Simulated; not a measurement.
# How the valence spectrum of GeS changes with photon energy

GeS in the orthorhombic space group Pnma, a = 10.481 Å, b = 3.646 Å and c = 4.299 Å. Calculated with the LDA functional (a plane-wave cutoff of 420 eV and 4 × 8 × 6 k-points); the density of states was taken on 4 × 12 × 10 k-points. Each shell's density of states is weighted with its atomic cross section and its angular factor (unpolarised light, analyser at 45°) and broadened (Gaussian of 0.45 eV, Lorentzian of 0.2 eV).

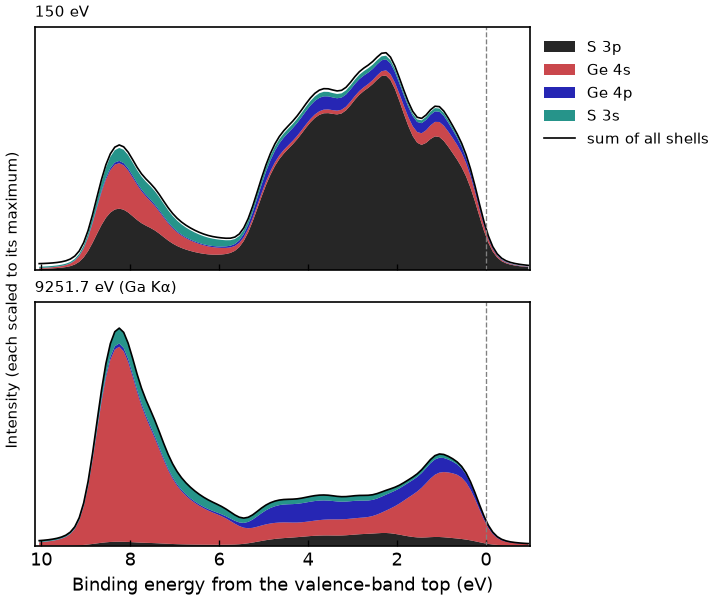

At 150 eV the plotted intensity is mainly S 3p (77 %) with Ge 4s (10 %). At 9251.7 eV the plotted intensity is mostly Ge 4s (70 %) with Ge 4p (13 %). The share of Ge 4s grows the most on going to the higher photon energy. Between 150 and 9251.7 eV the cross section per electron falls by a factor of 140000 for S 3p and of 1800 for Ge 4s. Other strong lines lie outside the plot: S 3s at 12.6 eV and Ge 3d at 24.4 eV. Measured levels of such inner shells lie deeper.

The levels are Kohn–Sham ones, so measured peaks can lie elsewhere, and satellites and background are missing.

Cost of the run (SCF, fields at the nuclei and DOS, LDA, GeS, 8 atoms, k-mesh 4×8×6, cutoff 420 eV, dense mesh 4×12×10): 18 s of wall time on 8 threads of Arm Neoverse N1, shared host.
